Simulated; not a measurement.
# The band structure of GdTiSi, by element

GdTiSi, tetragonal, space group P4/nmm (No. 129), a = 4.046 Å and c = 7.640 Å. Calculated with the PBEsol functional and spin–orbit coupling (a plane-wave cutoff of 420 eV and 8 × 8 × 6 k-points). The size of the dots shows how much of each state lies on each element, as shares of the weight projected on atoms.

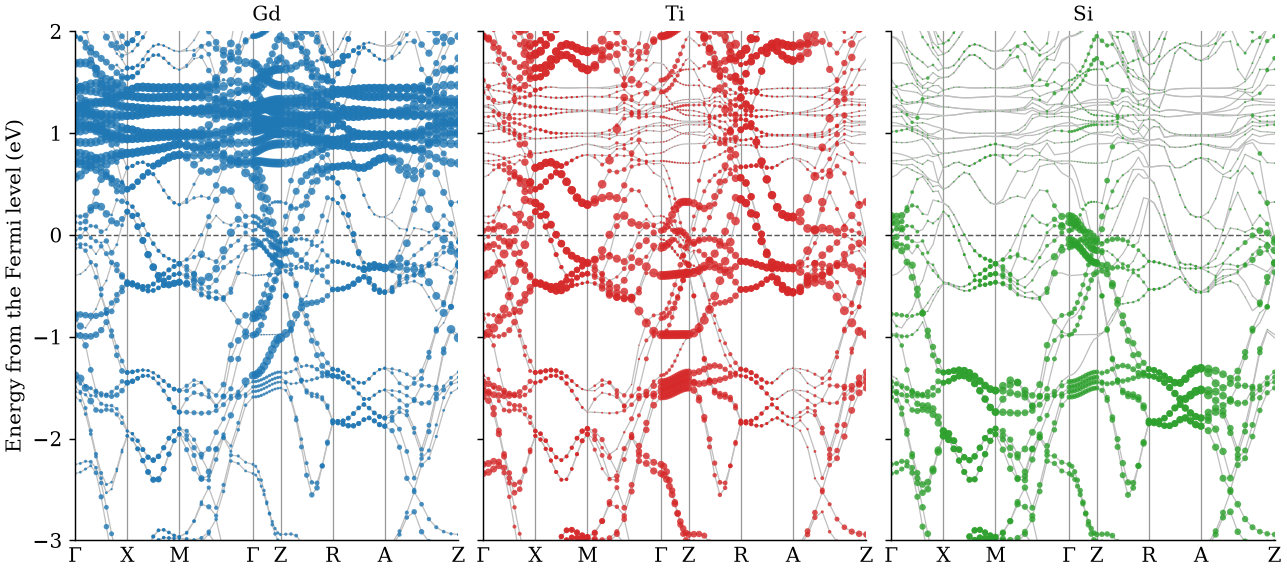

Within 0.3 eV of the Fermi level the states on these lines have 46 % of their weight on Ti, 29 % on Gd and 24 % on Si.

Run time: 7.9 min on 4 threads of Arm Neoverse V2, shared host (SCF, bands and DOS, PBEsol, spin-orbit, GdTiSi, 6 atoms, k-mesh 8×8×6, cutoff 420 eV, dense mesh 14×14×8).
